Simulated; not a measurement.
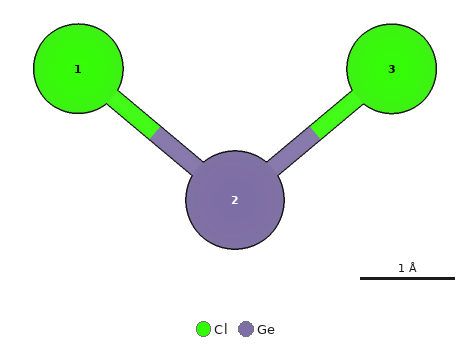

The structure as given in the input (ball-and-stick view, seen on its broad side; atoms are numbered from 1 in the order of the input). Sticks mark near contacts. Bond lengths as drawn: Cl–Ge 2.18 Å.

# Molecular dynamics of GeCl₂

- system: GeCl₂, SMILES [Cl][Ge][Cl]
- method: RKS r2SCAN-d3bj/def2-SVP

The geometry comes from this level: PBE0-D4/def2-TZVP. Figures and captions count atoms from 1; the log counts them from 0 in places.

### What the program printed
```
Warning: the engine holds no damping parameters fitted to this dispersion correction and functional, so the run takes those fitted to r2scan beside the three-body term, which d3bj leaves out (hamiltonian.dispersion, under Limitations)
Functional definition: r2SCAN
  name "r2SCAN"
  cite "Furness, Kaplan, Ning, Perdew & Sun, J. Phys. Chem. Lett. 11, 8208 (2020) doi:10.1021/acs.jpclett.0c02405"
  cite "Furness, Kaplan, Ning, Perdew & Sun, J. Phys. Chem. Lett. 11, 9248 (2020) doi:10.1021/acs.jpclett.0c03077"
  parent r2scan
  parameter k0 = 0.174
  parameter k1 = 0.065
  parameter a1 = 4.9479
  exchange = r2scan_x(k0 = k0, k1 = k1, a1 = a1)
  correlation = r2scan_c
741 factors; their error is unknown
mean field evaluation 1: about -81548.5023 eV, gradient 1.9e1 eV
mean field evaluation 2: about -81546.3485 eV, gradient 3.4e1 eV
mean field evaluation 4: about -81549.2279 eV, gradient 6.8e-1 eV
mean field evaluation 8: about -81549.1710 eV, gradient 4.0e-2 eV
mean field evaluation 16: about -81549.1710 eV, gradient 4.2e-6 eV
mean field -81549.17102590 eV, -2996.8767591883 hartree, gradient 4.2e-6 eV, S^2 0.000000; 0 other end points of the search recorded, 0 dependent functions left out
the calculation of the forces begins
reference -81549.17103208 eV, -2996.8767594155 hartree; 33, 33 occupied and 35, 35 virtual orbitals, 741 factors
md step     0: t =     0.00 fs  T =   333.3 K  F+E_penalty+E_count = -81549.19337071 eV  E_kin = 0.129260 eV  (27 SCF iters)
these checks for a lower state are left out or cut short: starts, cluster_reference, orbital_swaps, neighbouring_geometries, increment
741 factors; their error is unknown
mean field -81549.16980264 eV, -2996.8767142343 hartree, gradient 1.7e-5 eV, S^2 0.000000; 0 other end points of the search recorded, 0 dependent functions left out
[... from here on the field's lines of each further geometry are left out, up to the last ...]
md step     1: t =     0.50 fs  T =   344.5 K  F+E_penalty+E_count = -81549.19215283 eV  E_kin = 0.133579 eV  (24 SCF iters)
md step     2: t =     1.00 fs  T =   358.4 K  F+E_penalty+E_count = -81549.19066763 eV  E_kin = 0.138995 eV  (31 SCF iters)
md step     3: t =     1.50 fs  T =   368.7 K  F+E_penalty+E_count = -81549.18888645 eV  E_kin = 0.142956 eV  (30 SCF iters)
md step     4: t =     2.00 fs  T =   399.5 K  F+E_penalty+E_count = -81549.18684394 eV  E_kin = 0.154915 eV  (31 SCF iters)
md step     5: t =     2.50 fs  T =   349.0 K  F+E_penalty+E_count = -81549.18466562 eV  E_kin = 0.135327 eV  (31 SCF iters)
md step     6: t =     3.00 fs  T =   397.9 K  F+E_penalty+E_count = -81549.18227573 eV  E_kin = 0.154294 eV  (31 SCF iters)
md step     7: t =     3.50 fs  T =   409.7 K  F+E_penalty+E_count = -81549.17954530 eV  E_kin = 0.158885 eV  (31 SCF iters)
md step     8: t =     4.00 fs  T =   368.4 K  F+E_penalty+E_count = -81549.17674592 eV  E_kin = 0.142866 eV  (31 SCF iters)
md step     9: t =     4.50 fs  T =   366.0 K  F+E_penalty+E_count = -81549.17395789 eV  E_kin = 0.141911 eV  (24 SCF iters)
md step    10: t =     5.00 fs  T =   364.1 K  F+E_penalty+E_count = -81549.17112298 eV  E_kin = 0.141201 eV  (24 SCF iters)
md step    11: t =     5.50 fs  T =   369.6 K  F+E_penalty+E_count = -81549.16823625 eV  E_kin = 0.143307 eV  (24 SCF iters)
md step    12: t =     6.00 fs  T =   383.0 K  F+E_penalty+E_count = -81549.16527815 eV  E_kin = 0.148512 eV  (24 SCF iters)
md step    13: t =     6.50 fs  T =   384.4 K  F+E_penalty+E_count = -81549.16232110 eV  E_kin = 0.149080 eV  (24 SCF iters)
md step    14: t =     7.00 fs  T =   369.7 K  F+E_penalty+E_count = -81549.15934099 eV  E_kin = 0.143355 eV  (24 SCF iters)
md step    15: t =     7.50 fs  T =   311.7 K  F+E_penalty+E_count = -81549.15654488 eV  E_kin = 0.120860 eV  (24 SCF iters)
md step    16: t =     8.00 fs  T =   313.1 K  F+E_penalty+E_count = -81549.15412068 eV  E_kin = 0.121432 eV  (21 SCF iters)
md step    17: t =     8.50 fs  T =   289.8 K  F+E_penalty+E_count = -81549.15184393 eV  E_kin = 0.112394 eV  (22 SCF iters)
md step    18: t =     9.00 fs  T =   280.4 K  F+E_penalty+E_count = -81549.14969193 eV  E_kin = 0.108736 eV  (21 SCF iters)
md step    19: t =     9.50 fs  T =   277.6 K  F+E_penalty+E_count = -81549.14770105 eV  E_kin = 0.107651 eV  (21 SCF iters)
the calculation of the forces begins
reference -81549.12327248 eV, -2996.8750042827 hartree; 33, 33 occupied and 35, 35 virtual orbitals, 741 factors
741 factors; their error is unknown
mean field evaluation 160: about -81549.1810 eV, gradient 2.2e-1 eV
mean field -81549.12326632 eV, -2996.8750040561 hartree, gradient 6.0e-5 eV, S^2 0.000000; 1 other end points of the search recorded, 0 dependent functions left out
the calculation of the forces begins
reference -81549.12327248 eV, -2996.8750042827 hartree; 33, 33 occupied and 35, 35 virtual orbitals, 741 factors
md step    20: t =    10.00 fs  T =   315.5 K  F+E_penalty+E_count = -81549.14570455 eV  E_kin = 0.122333 eV  (28 SCF iters)
```

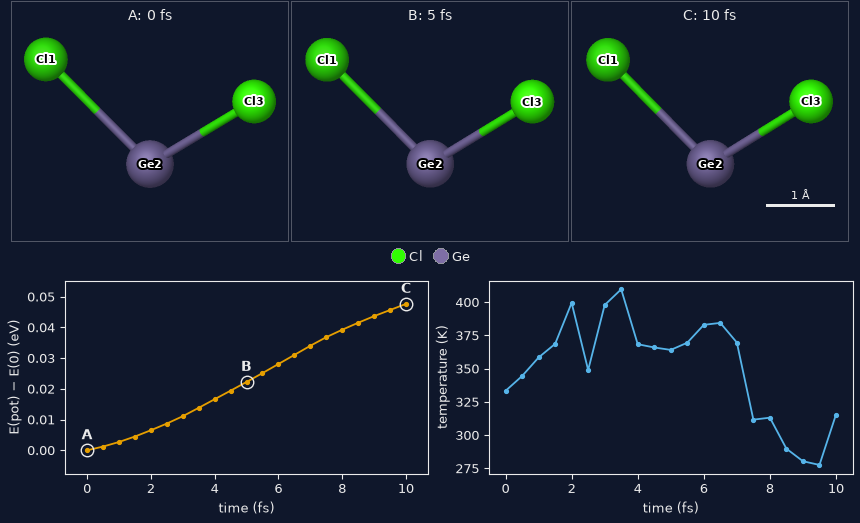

Frames of the molecular dynamics (ball-and-stick, seen at a tilt) above the curves, on which the letters mark them. The trajectory kept here has 21 frames over 10 fs. The temperature starts at 333 K, ranges from 278 to 410 K and averages 333 K over the second half. The potential energy ends 0.048 eV above its first value. After an unweighted best fit of the last frame on the first, the root-mean-square displacement is 0.04 Å.

```
Total energy: -81549.14571071 eV, -2996.8758288724 hartree
Atom 0 at    -0.048830    -1.665034     0.425419 Å, force     0.084748    -0.602966     0.346675 eV/Å
Atom 1 at    -0.432474     0.051909    -0.822569 Å, force    -0.551060    -0.252467    -0.929795 eV/Å
Atom 2 at     0.484350     1.549757     0.382319 Å, force     0.466312     0.855432     0.583120 eV/Å
Dipole moment:    -0.148933     0.051816    -0.289391 e Å
```

### Trajectory as extended XYZ (Å, eV, eV/Å), 21 frames, from step=0 to step=20
```
3
Properties=species:S:1:pos:R:3:forces:R:3 step=0 time_fs=0.0 energy=-81549.19337 temperature=333.3
Cl   -0.0338   -1.7055    0.4143    0.0348  -0.1947   0.1214
Ge   -0.4296    0.0391   -0.8343   -0.1242   0.0177  -0.2420
Cl    0.4523    1.6016    0.4067    0.0894   0.1770   0.1206
3
Properties=species:S:1:pos:R:3:forces:R:3 step=1 time_fs=0.5 energy=-81549.19215 temperature=344.5
Cl   -0.0341   -1.7037    0.4139    0.0390  -0.2194   0.1364
Ge   -0.4299    0.0396   -0.8336   -0.1476   0.0065  -0.2826
Cl    0.4536    1.5986    0.4055    0.1086   0.2129   0.1462
3
Properties=species:S:1:pos:R:3:forces:R:3 step=2 time_fs=1.0 energy=-81549.19067 temperature=358.4
Cl   -0.0343   -1.7018    0.4136    0.0430  -0.2436   0.1510
Ge   -0.4300    0.0403   -0.8329   -0.1727  -0.0086  -0.3254
Cl    0.4548    1.5955    0.4041    0.1297   0.2522   0.1745
3
Properties=species:S:1:pos:R:3:forces:R:3 step=3 time_fs=1.5 energy=-81549.18889 temperature=368.7
Cl   -0.0347   -1.6998    0.4132    0.0472  -0.2680   0.1658
Ge   -0.4299    0.0411   -0.8322   -0.1996  -0.0259  -0.3707
Cl    0.4559    1.5924    0.4026    0.1525   0.2939   0.2049
3
Properties=species:S:1:pos:R:3:forces:R:3 step=4 time_fs=2.0 energy=-81549.18684 temperature=399.5
Cl   -0.0351   -1.6978    0.4129    0.0513  -0.2930   0.1809
Ge   -0.4300    0.0419   -0.8315   -0.2271  -0.0434  -0.4166
Cl    0.4572    1.5894    0.4011    0.1758   0.3363   0.2357
3
Properties=species:S:1:pos:R:3:forces:R:3 step=5 time_fs=2.5 energy=-81549.18467 temperature=349.0
Cl   -0.0356   -1.6958    0.4129    0.0550  -0.3161   0.1945
Ge   -0.4301    0.0427   -0.8308   -0.2536  -0.0618  -0.4601
Cl    0.4584    1.5864    0.3995    0.1986   0.3779   0.2656
3
Properties=species:S:1:pos:R:3:forces:R:3 step=6 time_fs=3.0 energy=-81549.18228 temperature=397.9
Cl   -0.0363   -1.6937    0.4129    0.0589  -0.3412   0.2094
Ge   -0.4302    0.0434   -0.8302   -0.2798  -0.0772  -0.5038
Cl    0.4598    1.5833    0.3981    0.2209   0.4183   0.2945
3
Properties=species:S:1:pos:R:3:forces:R:3 step=7 time_fs=3.5 energy=-81549.17955 temperature=409.7
Cl   -0.0371   -1.6914    0.4128    0.0634  -0.3699   0.2266
Ge   -0.4301    0.0441   -0.8295   -0.3071  -0.0896  -0.5504
Cl    0.4612    1.5802    0.3967    0.2437   0.4595   0.3237
3
Properties=species:S:1:pos:R:3:forces:R:3 step=8 time_fs=4.0 energy=-81549.17675 temperature=368.4
Cl   -0.0381   -1.6891    0.4129    0.0674  -0.3967   0.2424
Ge   -0.4301    0.0448   -0.8290   -0.3330  -0.1025  -0.5940
Cl    0.4627    1.5773    0.3954    0.2656   0.4992   0.3516
3
Properties=species:S:1:pos:R:3:forces:R:3 step=9 time_fs=4.5 energy=-81549.17396 temperature=366.0
Cl   -0.0388   -1.6868    0.4132    0.0707  -0.4215   0.2564
Ge   -0.4301    0.0455   -0.8286   -0.3570  -0.1153  -0.6338
Cl    0.4642    1.5744    0.3941    0.2862   0.5368   0.3774
3
Properties=species:S:1:pos:R:3:forces:R:3 step=10 time_fs=5.0 energy=-81549.17112 temperature=364.1
Cl   -0.0395   -1.6845    0.4134    0.0737  -0.4457   0.2696
Ge   -0.4300    0.0461   -0.8283   -0.3797  -0.1272  -0.6714
Cl    0.4659    1.5715    0.3929    0.3060   0.5729   0.4017
3
Properties=species:S:1:pos:R:3:forces:R:3 step=11 time_fs=5.5 energy=-81549.16824 temperature=369.6
Cl   -0.0404   -1.6824    0.4139    0.0761  -0.4681   0.2816
Ge   -0.4299    0.0467   -0.8280   -0.4018  -0.1406  -0.7073
Cl    0.4676    1.5687    0.3918    0.3257   0.6086   0.4258
3
Properties=species:S:1:pos:R:3:forces:R:3 step=12 time_fs=6.0 energy=-81549.16528 temperature=383.0
Cl   -0.0412   -1.6802    0.4147    0.0781  -0.4886   0.2921
Ge   -0.4298    0.0473   -0.8275   -0.4237  -0.1559  -0.7418
Cl    0.4695    1.5658    0.3907    0.3455   0.6445   0.4497
3
Properties=species:S:1:pos:R:3:forces:R:3 step=13 time_fs=6.5 energy=-81549.16232 temperature=384.4
Cl   -0.0419   -1.6782    0.4159    0.0794  -0.5068   0.3007
Ge   -0.4299    0.0480   -0.8269   -0.4445  -0.1731  -0.7736
Cl    0.4713    1.5630    0.3898    0.3651   0.6799   0.4729
3
Properties=species:S:1:pos:R:3:forces:R:3 step=14 time_fs=7.0 energy=-81549.15934 temperature=369.7
Cl   -0.0429   -1.6761    0.4172    0.0803  -0.5235   0.3084
Ge   -0.4300    0.0487   -0.8262   -0.4649  -0.1913  -0.8042
Cl    0.4730    1.5603    0.3888    0.3846   0.7148   0.4958
3
Properties=species:S:1:pos:R:3:forces:R:3 step=15 time_fs=7.5 energy=-81549.15655 temperature=311.7
Cl   -0.0438   -1.6742    0.4184    0.0814  -0.5392   0.3160
Ge   -0.4303    0.0493   -0.8256   -0.4838  -0.2067  -0.8323
Cl    0.4749    1.5580    0.3877    0.4024   0.7459   0.5163
3
Properties=species:S:1:pos:R:3:forces:R:3 step=16 time_fs=8.0 energy=-81549.15412 temperature=313.1
Cl   -0.0447   -1.6723    0.4197    0.0824  -0.5534   0.3230
Ge   -0.4307    0.0499   -0.8250   -0.4997  -0.2183  -0.8557
Cl    0.4768    1.5561    0.3865    0.4173   0.7717   0.5327
3
Properties=species:S:1:pos:R:3:forces:R:3 step=17 time_fs=8.5 energy=-81549.15184 temperature=289.8
Cl   -0.0458   -1.6704    0.4210    0.0832  -0.5671   0.3298
Ge   -0.4311    0.0504   -0.8244   -0.5141  -0.2279  -0.8769
Cl    0.4786    1.5543    0.3853    0.4308   0.7950   0.5471
3
Properties=species:S:1:pos:R:3:forces:R:3 step=18 time_fs=9.0 energy=-81549.14969 temperature=280.4
Cl   -0.0468   -1.6686    0.4225    0.0838  -0.5798   0.3357
Ge   -0.4316    0.0508   -0.8239   -0.5271  -0.2369  -0.8959
Cl    0.4804    1.5527    0.3842    0.4433   0.8167   0.5602
3
Properties=species:S:1:pos:R:3:forces:R:3 step=19 time_fs=9.5 energy=-81549.14770 temperature=277.6
Cl   -0.0477   -1.6668    0.4239    0.0843  -0.5914   0.3411
Ge   -0.4320    0.0514   -0.8232   -0.5392  -0.2449  -0.9130
Cl    0.4824    1.5512    0.3833    0.4549   0.8363   0.5718
3
Properties=species:S:1:pos:R:3:forces:R:3 step=20 time_fs=10.0 energy=-81549.14571 temperature=315.5
Cl   -0.0488   -1.6650    0.4254    0.0847  -0.6030   0.3467
Ge   -0.4325    0.0519   -0.8226   -0.5511  -0.2525  -0.9298
Cl    0.4844    1.5498    0.3823    0.4663   0.8554   0.5831
```

The run was set up as follows.

### Input file
```yaml
crystal:
  periodic: [false, false, false]
  atoms:
    - {symbol: Cl, position_ang: [-0.033769, -1.705492, 0.414289]}
    - {symbol: Ge, position_ang: [-0.429570, 0.039105, -0.834308]}
    - {symbol: Cl, position_ang: [0.452339, 1.601588, 0.406719]}
basis:
  gaussian: {orbitals: def2-SVP}
hamiltonian: {xc: {name: r2SCAN}, dispersion: d3bj}
md: {timestep: 0.5 fs, n_steps: 20, ensemble: nvt_langevin, temperature: 500, initial_velocities: maxwell_boltzmann, friction: 0.01, seed: 77}
```

Run as:
```bash
dft run in.yaml --threads 4 --pin off --events-out ev --progress --plain --max-ram 10444MiB
```

### Results in brief

- outcome: finished
- mean temperature over the second half: 333 K
- trajectory: 20 steps, 10 fs
- ensemble: nvt_langevin
- temperature in the input: 500 K
- time step: 0.5 fs
- potential energy (last step): −81549.1457 eV
- mean-field energy (last step): −81549.1233 eV
- dispersion energy (last step): −0.0224 eV
- SCF solution under orbital rotations (last step): stable
- largest force (length of the vector) (last step): 1.135 eV/Å
- dipole moment (last step): 1.58 D
- hardware: 4 threads of Arm Neoverse V1, 23 GiB of memory available, shared host
- wall time: 22 s (CPU time 80 s)
- peak memory: 0.14 GiB

Warnings of the run: the dispersion correction has no parameters fitted for this combination and takes those fitted for r2SCAN with other terms. So short a trajectory is not equilibrated. The logged temperature at the start can lie below the typed one, since it is counted over all degrees of freedom. The temperature stays far from the 500 K of the thermostat over the second half: the run isn't equilibrated.
